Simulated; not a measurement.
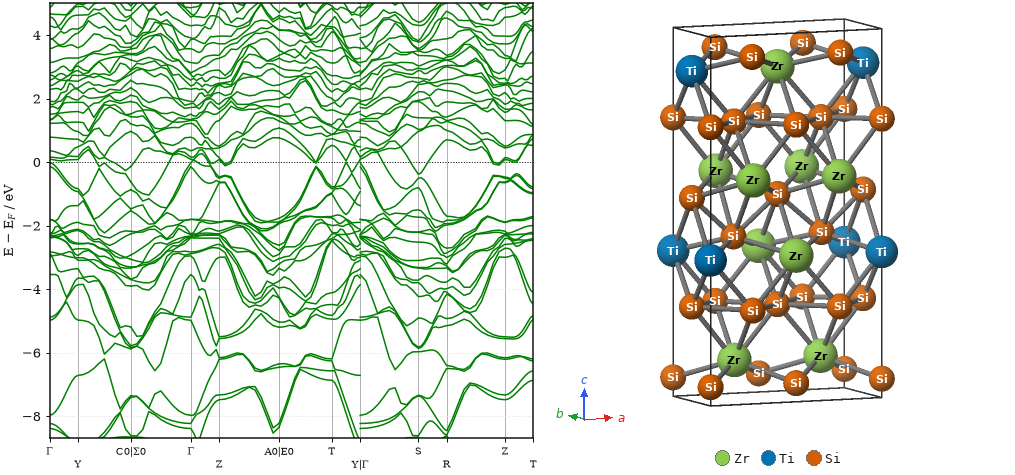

Band structure, beside the structure. Energies are counted from the Fermi level.

Calculation on Zr3TiSi8, space group Amm2 (No. 38), 12 atoms in the cell.

DFT PBE, scalar-relativistic, plane waves, PAW, no spin polarisation, 6×10×10 k mesh, 420 eV cutoff, Gaussian smearing of 0.1 eV.

Question: Metal, semiconductor or insulator?

Answer: A metal: bands cross the Fermi level along this path.

Question: Which levels at S lie nearest to the Fermi level?

Answer: At S the nearest levels lie 0.38 eV below and 0.97 eV above the Fermi level.

The structure is an invented one, so it need not be a known or stable phase.

Timing: the PBE single point behind this (12 atoms in its input) took 4.3 min of wall time on 4 threads of AMD EPYC (Zen 3), with a peak memory of 2.2 GiB. The host was shared with other jobs. The program was a development build.
